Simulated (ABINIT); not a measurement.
CaF2 (Fluorite), treated twice.

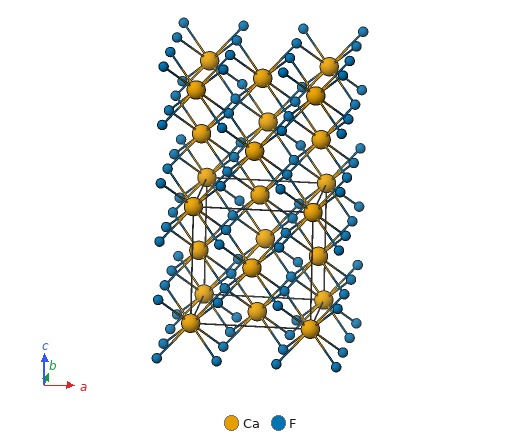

The structure (calcium orange, fluorine blue). 1×1×2 conventional cells are drawn. Some periodic images of atoms are drawn too.

```
Ca F
1.0
     0.00000    2.73100    2.73100
     2.73100    0.00000    2.73100
     2.73100    2.73100    0.00000
Ca F
1 2
Direct
  0.00000 0.00000 0.00000
  0.25000 0.25000 0.25000
  0.75000 0.75000 0.75000
```

The cell and positions come from the Crystallography Open Database and are kept as given unless a step says otherwise.

The first (ABINIT, G0W0 on PBE, norm-conserving files, 4×4×4 mesh, 118 bands, screening to 163.3 eV, Godby-Needs plasmon pole) moved the gap on the mesh from 7.33 eV to 10.27 eV.

What gap does the second give (ABINIT, evGW on PBE, norm-conserving files, 4×4×4 mesh, 118 bands, screening to 163.3 eV, Godby-Needs plasmon pole, carried to self-consistency)?

11.76 eV, that is +1.49 eV from the first. Updating W too weakens the screening and widens the gap further.

The 4×4×4 mesh is coarse for this cell, which bears on the long-range parts of exchange and screening.

In the updated screening the q = 0 part is built from Kohn-Sham bands under a rigid shift, the other q from the quasiparticle levels.

Wall times in the study that this comes from, which may hold more runs than are used here (ABINIT, PBE, CaF2, 3 atoms, cutoff 36 Ha), all on 8 MPI ranks of Intel Xeon 6975P-C (Granite Rapids), shared host:

| run | k-mesh | bands | screening cutoff | frequencies | runs | wall time |
| --- | --- | --- | --- | --- | --- | --- |
| SCF | 6×6×6 | – | – | – | 1 | 4.2 s |
| states at fixed density | 4×4×4 | 126 | – | – | 1 | 13 s |
| screening | 4×4×4 | 118 | 6 Ha | plasmon pole | 1 | 11 s |
| G0W0 self-energy | 4×4×4 | 118 | 6 Ha | plasmon pole | 1 | 4.3 s |
| screening, one cycle | 4×4×4 | 118 | 6 Ha | plasmon pole | 8 | 3.1 to 9.9 s each |
| evGW self-energy, one cycle | 4×4×4 | 118 | 6 Ha | plasmon pole | 4 | 38 to 39 s each |

Each time is that of one step. Some steps read the files of earlier runs, which need not all be listed here.

[Paths, hosts, dates, memory and timing lines, banners, echoed tables and standing remarks are left out of the program output.]

[Logs are printed without paths, hosts, clocks, repeated set-up lines and the standing remarks that a program may print on its own settings, such as how far it seeks lower states.]

[Runs of the session that timed out or met a known fault of the program may be left out.]

[Hosts, paths, dates, database ids (printed as entryN), source tags and the programs' standing remarks are cut or masked in the printed files.]

[G0W0 gaps are taken among the corrected bands and points alone; a level outside them can change the order at an edge.]

[Where the unnamed code stands beside ABINIT at settings called matched, ABINIT's density can come from a denser mesh and the files from another edition; pairs whose starting gaps differed by over 0.03 eV were left out, so agreement reads better than it is.]
